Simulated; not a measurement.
**TaN: single-point calculation**

TaN (Fm-3m, 2 atoms in the cell), computed with DFT, PBE, paw_fr, spin-orbit coupling.

The structure derives from an entry of the Crystallography Open Database. Figures and captions count atoms from 1; the log counts them from 0 in places.

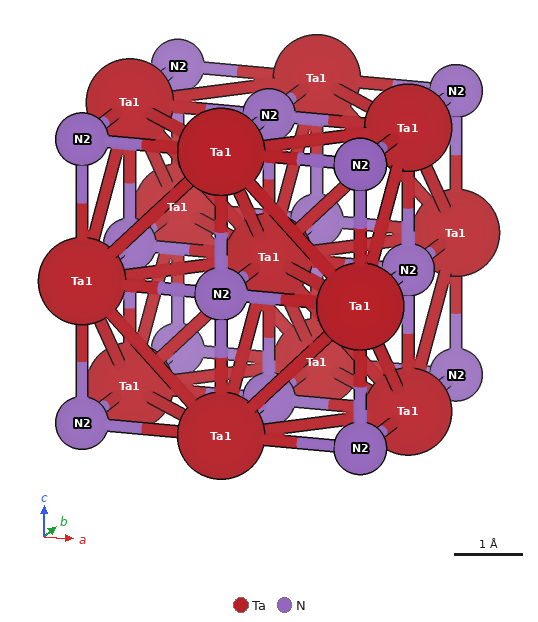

*The structure (ball-and-stick view of the cell 4 times as large as that of the calculation, set on its symmetry axes, seen slightly off an axis; atoms are numbered from 1 in the order of the input).*

Near neighbours in the crystal (not all of them lie inside the picture): Ta has 6 N at 2.19 Å and 12 Ta at 3.10 Å; N has 6 Ta at 2.19 Å.

### Input file
```yaml
crystal:
  lattice:
    - [0.0, 2.1942478648, 2.1942478648]
    - [2.1942478648, 0.0, 2.1942478648]
    - [2.1942478648, 2.1942478648, 0.0]
  atoms:
    - { symbol: Ta, position: [0.5, 0.5, 0.5] }
    - { symbol: "N", position: [0.0, 0.0, 0.0] }
basis:
  ecutwfc: 420
kpoints:
  mp_grid: { grid: [16, 16, 16] }
hamiltonian:
  xc: pbe
  pseudopotentials: { kind: paw_fr }
scf:
  occupations: { method: fermi_dirac, width: 0.15 }
  convergence: { dr2_threshold: 1.0e-08 }
  lower_state_search: "off"
output:
  forces: true
  eigenvalues: true
  stress: true
magnetization:
  noncollinear: true
  spin_orbit: true
```

Hardware: 1 thread of AMD EPYC (Zen 3), 64 GiB of memory available, shared host.

Launch command:
```bash
dft run input.yaml --threads 1 --pin off --max-ram 3072MiB --backend cpu --events-out ev --progress --plain --runs-dir out
```

### Log
```
Warning: output.stress: scf.convergence.dr2_threshold = 1e-8 eV is looser than the 2e-10 eV advised for a printed stress (1e-10 eV for each atom of the cell: 2). What an SCF threshold leaves in a stress goes as its square root, and in the free energy as the threshold itself, and one threshold admits the most on a small cell: of the crystals measured, under no hybrid functional and no lock of the moments, on runs that ended without the residual-converged pass, on stresses that held no estimate of that error, the worst erred by over 100 MPa in a component at 1e-7 eV an atom and by under 5 at 1e-10. Set scf.convergence.dr2_threshold to 2e-10 eV or tighter. The threshold is an SCF's pass mark: one that does not reach it within its budget of iterations ends unconverged, or closes short of it on a stop that the run arms, and scf.convergence.dr2_threshold's page says what that costs each kind of run
Engine: dft, x86_64-unknown-linux-gnu
Pseudopotentials: kind: paw_fr
Pseudopotential: Ta, paw_fr, valence charge 13, recommended cutoff 420 eV (normal), Ta.paw#standard-fr
Pseudopotential: N, paw_fr, valence charge 5, recommended cutoff 420 eV (normal), N.paw#standard-fr
Functional definition: PBE
  parameter kappa = 0.804
  parameter beta = 0.06672455060314922
  exchange = pbe_x(kappa = kappa, mu = beta*pi^2/3)
  correlation = pbe_c(beta = beta)
non-collinear run that drives no moment, with spin-orbit: no starting moment large enough to seed its density (crystal.atoms[].spin), no starting occupations that ask for one, no magnetisation constraint and no magnetic field, so the semilocal B_xc is pinned to zero
Crystal: 2 atoms, lattice volume = 21.129 Å³
Basis set: ecut = 420 eV, 411 PW (Γ), exchange–correlation on 48×48×48 points (8 copies of the dense FFT grid, shifted against one another)
Bands: 26, of which v1, the nominal top of the filled ones, is band 18 counted from 1 (17 counted from 0)
Symmetry: 48 space group operations + 48 with time reversal
Magnetic group: BNS 225.117 (UNI 1619), of the structure as read, at distance tolerance 2.8e-5 Å
k-points: 145 of 4096
Projection manifold: j_resolved (fully-relativistic pseudo-atomic orbitals)
Non-local potential: Ta, projectors of the file, l = 0: 3, l = 1: 4, l = 2: 4, l = 3: 2
Non-local potential: N, projectors of the file, l = 0: 2, l = 1: 4, l = 2: 2
PAW form: soft (Blöchl's): semilocal exchange-correlation on the pseudo side does not see the compensation charge
PAW one-centre angular grid: Ta, 590 points (default); XC on 64 Gauss nodes
PAW one-centre angular grid: N, 110 points (default); XC on 64 Gauss nodes
Initial density: superposition of atomic densities (chi_scale 0.1, normalization cell, long waves kept (reshape's long-wave potential 0.00 eV rms))
Initial wavefunctions: pseudopotential atomic-orbital guess
Functional: x = pbe(κ = 0.804, μ = 0.2195149727645171), c = pbe(β = 0.06672455060314922)
SCF iter   1: F=—  HF=-10340.590790 eV  |F-HF|=—  |Δ(HF+E_count)|=         —  Δρ=5.46e-2  dr2=6.62e-1  dr2_m=0.00e0 (ungated)  ethr=3.10e-3  |M|=0.00e0 ∫|m|=0.00e0 μB  |m|>n=0.0e0 m-floor=0.0e0 τ_xc=0.0e0  β_m=0.30  ⟨swp⟩=5.9  Hψ=20619  notcnv=0  defer=390
automatic band count: the SCF goes on with 34 bands, as 26 were too few: the levels above may hold too much charge
preconditioner: auto → none  [metal: Δε(μ)=0.014 eV  Ē_g=15.941 eV  σ=0.150 eV  W_gap=0.02  n_scr=8 (ndim 8)  ℏωp=25.5 eV  f_vac=0.000  D(μ)=0.80/eV (n_scr^D=8)  sad-step TF]
SCF iter   2: F=—  HF=-10340.494083 eV  |F-HF|=—  |Δ(HF+E_count)|=   9.67e-2  Δρ=3.41e-2  dr2=1.98e-1  dr2_m=0.00e0 (ungated)  ethr=3.10e-3  |M|=0.00e0 ∫|m|=0.00e0 μB  |m|>n=0.0e0 m-floor=0.0e0 τ_xc=0.0e0  β_m=0.49  ⟨swp⟩=2.0  Hψ=3411  notcnv=0  defer=584
SCF iter   3: F=—  HF=-10340.479992 eV  |F-HF|=—  |Δ(HF+E_count)|=   1.41e-2  Δρ=1.07e-2  dr2=1.27e-2  dr2_m=0.00e0 (ungated)  ethr=1.10e-3  |M|=0.00e0 ∫|m|=0.00e0 μB  |m|>n=0.0e0 m-floor=0.0e0 τ_xc=0.0e0  β_m=0.60  ⟨swp⟩=2.1  Hψ=2638  notcnv=0  defer=644
SCF iter   4: F=—  HF=-10340.480462 eV  |F-HF|=—  |Δ(HF+E_count)|=   4.70e-4  Δρ=7.71e-4  dr2=4.47e-5  dr2_m=0.00e0 (ungated)  ethr=7.04e-5  |M|=0.00e0 ∫|m|=0.00e0 μB  |m|>n=0.0e0 m-floor=0.0e0 τ_xc=0.0e0  β_m=0.72  ⟨swp⟩=1.1  Hψ=2393  notcnv=0  defer=646
SCF iter   5: F=—  HF=-10340.480529 eV  |F-HF|=—  |Δ(HF+E_count)|=   6.73e-5  Δρ=4.41e-4  dr2=4.29e-5  dr2_m=0.00e0 (ungated)  ethr=2.49e-7  |M|=0.00e0 ∫|m|=0.00e0 μB  |m|>n=0.0e0 m-floor=0.0e0 τ_xc=0.0e0  β_m=0.65  ⟨swp⟩=2.2  Hψ=3453  notcnv=0  defer=646
SCF iter   6: F=—  HF=-10340.480518 eV  |F-HF|=—  |Δ(HF+E_count)|=   1.03e-5  Δρ=5.38e-5  dr2=2.01e-7  dr2_m=0.00e0 (ungated)  ethr=2.38e-7  |M|=0.00e0 ∫|m|=0.00e0 μB  |m|>n=0.0e0 m-floor=0.0e0 τ_xc=0.0e0  β_m=0.82  ⟨swp⟩=2.4  Hψ=2779  notcnv=0  defer=646
SCF iter   7: F=—  HF=-10340.480516 eV  |F-HF|=—  |Δ(HF+E_count)|=   2.06e-6  Δρ=7.90e-6  dr2=4.85e-9  dr2_m=0.00e0 (ungated)  ethr=5.56e-11  |M|=0.00e0 ∫|m|=0.00e0 μB  |m|>n=0.0e0 m-floor=0.0e0 τ_xc=0.0e0  β_m=0.83  ⟨swp⟩=8.4  Hψ=12863  notcnv=0
SCF iter   8: F=-10340.480516 eV  HF=-10340.480516 eV  |F-HF|=9.09e-12  |Δ(HF+E_count)|=  2.71e-10  Δρ=3.32e-7  dr2=1.31e-11  dr2_m=0.00e0 (ungated)  ethr=2.69e-11  |M|=0.00e0 ∫|m|=0.00e0 μB  |m|>n=0.0e0 m-floor=0.0e0 τ_xc=0.0e0  ⟨swp⟩=2.0  Hψ=7105  notcnv=0
SCF 1 converged in 8 iterations: F = -10340.480516 eV  dr2 = 1.31e-11
  greatest PAW one-centre occupation: 0.999 electrons in one spin orbital (limit 2), on the Ta atom at site 0 (counted from 0), in its partial waves of l = 0
```

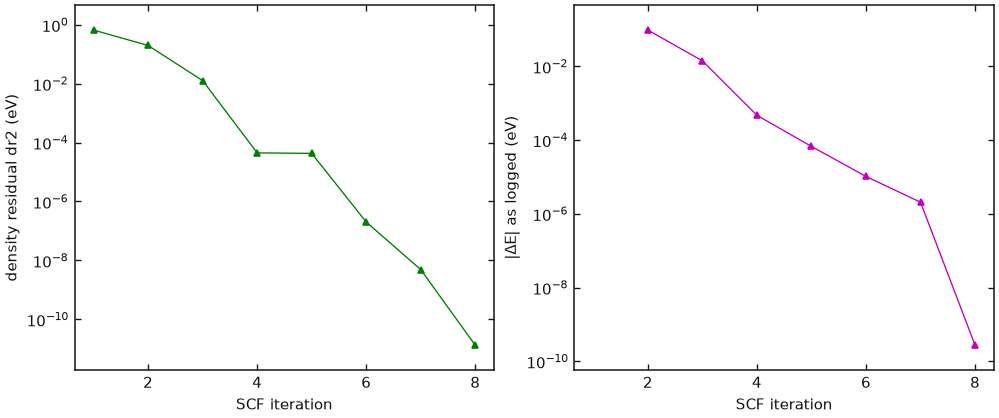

*Convergence of the self-consistent field: density residual dr2 and size of the energy change against the SCF iteration.*

The residual falls at every step.

```
SCF converged after 8 iterations
Magnetization: |M| = 0.0000 μB,  M = (+0.0000, +0.0000, +0.0000) μB
Absolute magnetization: 0.0000 μB (∫|m|)
  site 0: m = (+0.0000, +0.0000, +0.0000) μB, |m| = 0.0000 μB  (R = 0.91 Å)
  site 1: m = (+0.0000, +0.0000, +0.0000) μB, |m| = 0.0000 μB  (R = 0.91 Å)
Free energy (F): -10340.480516 eV
Harris-Foulkes:  -10340.480516 eV  (|F-HF|=9.09e-12)
Internal energy: -10340.419446 eV  (E = F + TS)
E sigma→0 (E₀):  -10340.449981 eV
Entropy (-TS):   -0.061070 eV (-30.535 meV/atom)
Fermi energy:    21.848915 eV
--- Per-component energies (eV) ---
  E_band       = -44.208847
  E_kinetic    = 501.786707
  E_local      = -579.152008  (includes V_loc(G=0)·N_el)
  E_nonlocal   = 56.811089
  E_hartree    = 195.771461
  E_xc         = -280.058406
  E_vxc        = -282.767576  (∫ρ·V_xc dr)
  E_paw        = -8543.895783  (= ΣΔE_a)
  E_vpaw       = -132.430157  (= ΣTr[D̂ρ^β])
  E_aug_tail   = 0.000249  (compensation charges beyond the density's cutoff)
  E_ewald      = -1691.682755
  E_smearing   = -0.061070  (= −TS)
  E_closure    = 0.000000  (closes the sum)
  Σ components = -10340.480516   (vs F -10340.480516, Δ=0.00e0)
--- Forces (eV/Å), atoms counted from 1 ---
  atom   1  Ta     0.00000000    -0.00000000     0.00000000
  atom   2  N     -0.00000000     0.00000000     0.00000000
  max |Σ_I F_I| component: 1.06e-29 eV/Å
--- Stress (GPa, compression-positive) ---
        6.907143      -0.000000      -0.000000
       -0.000000       6.907143       0.000000
       -0.000000       0.000000       6.907143
  P = ⅓ Tr σ = 6.9071 GPa (69.071 kbar)
--- Band table (eV; the first three rows and the last of 145) ---
  k-point 0: bands = ["-47.4484", "-47.4484", "-20.1826", "-20.1826", "-11.3610", "-11.3610", "-11.3610", "-11.3610", "2.9597", "2.9597", "17.8610", "17.8610", "18.0713", "18.0713", "18.0713", "18.0713", "19.6084", "19.6084", "19.6084", "19.6084", "19.9842", "19.9842", "22.0064", "22.0064", "22.0064", "22.0064", "23.4172", "23.4172", "31.0269", "31.0269", "45.8797", "45.8797", "45.8797", "45.8797"]
  k-point 1: bands = ["-47.4461", "-47.4461", "-20.1904", "-20.1904", "-11.3940", "-11.3940", "-11.3649", "-11.3649", "3.0560", "3.0560", "17.4549", "17.4549", "17.6529", "17.6529", "17.7015", "17.7015", "19.7999", "19.7999", "19.8045", "19.8045", "20.1594", "20.1594", "22.3897", "22.3897", "22.3905", "22.3905", "23.7068", "23.7068", "31.3223", "31.3223", "44.0020", "44.0020", "45.3001", "45.3001"]
  k-point 2: bands = ["-47.4397", "-47.4397", "-20.2125", "-20.2125", "-11.4860", "-11.4860", "-11.3758", "-11.3758", "3.3341", "3.3341", "16.4497", "16.4497", "16.9484", "16.9484", "16.9643", "16.9643", "20.1389", "20.1389", "20.2136", "20.2136", "20.5073", "20.5073", "23.3286", "23.3286", "23.3379", "23.3379", "24.4461", "24.4461", "32.1416", "32.1416", "41.8146", "41.8146", "43.6163", "43.6163"]
  k-point 144: bands = ["-47.3699", "-47.3699", "-20.4430", "-20.4430", "-12.0124", "-12.0124", "-11.8474", "-11.8474", "4.8659", "4.8659", "14.3608", "14.3608", "14.7186", "14.7186", "15.3263", "15.3263", "21.5951", "21.5951", "21.7378", "21.7378", "25.3286", "25.3286", "26.2062", "26.2062", "26.4953", "26.4953", "31.8775", "31.8775", "33.4424", "33.4424", "34.0306", "34.0306", "37.1280", "37.1280"]
```

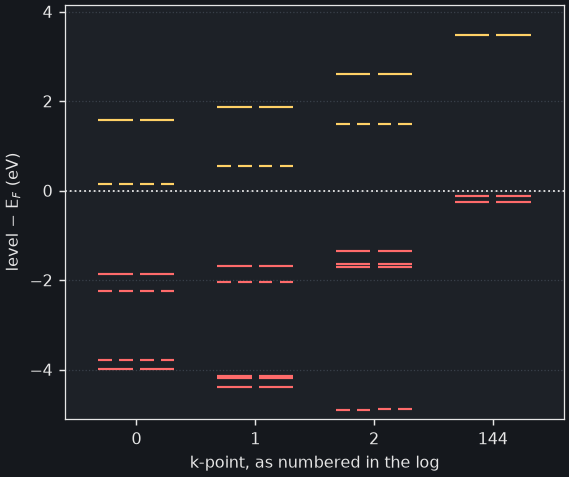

*Kohn–Sham levels near the Fermi level (dotted) at the few k-points that the log prints; levels within 0.02 eV of each other stand side by side.*

The system is metallic on the full mesh.

### Results in brief

| quantity | value |
| --- | --- |
| outcome | converged |
| space group (tolerance 0.01 Å) | Fm-3m (225) |
| electrons treated | 18 |
| free energy | −10340.4805 eV |
| Fermi energy | 21.849 eV |
| gap on the k-point mesh | none (metallic) |
| net moment of the cell | 0.00 μB |
| integrated absolute moment | 0.00 μB |
| pressure | 6.91 GPa |
| largest force (length of the vector) | under 0.001 eV/Å |
| wall time | 14 s |
| peak memory | 0.52 GiB |

Settings chosen away from the usual ones: scf.convergence.dr2_threshold set to 1e-08; hamiltonian.pseudopotentials set to {"kind": "paw_fr"}; magnetization set to {"noncollinear": true, "spin_orbit": true}; scf.lower_state_search set to off. Results for this metal are sensitive to the k-point mesh. The program warns: the SCF threshold is looser than advised for the printed stress. The cell is under a pressure of 6.9 GPa at this level, so it is not at its equilibrium volume.
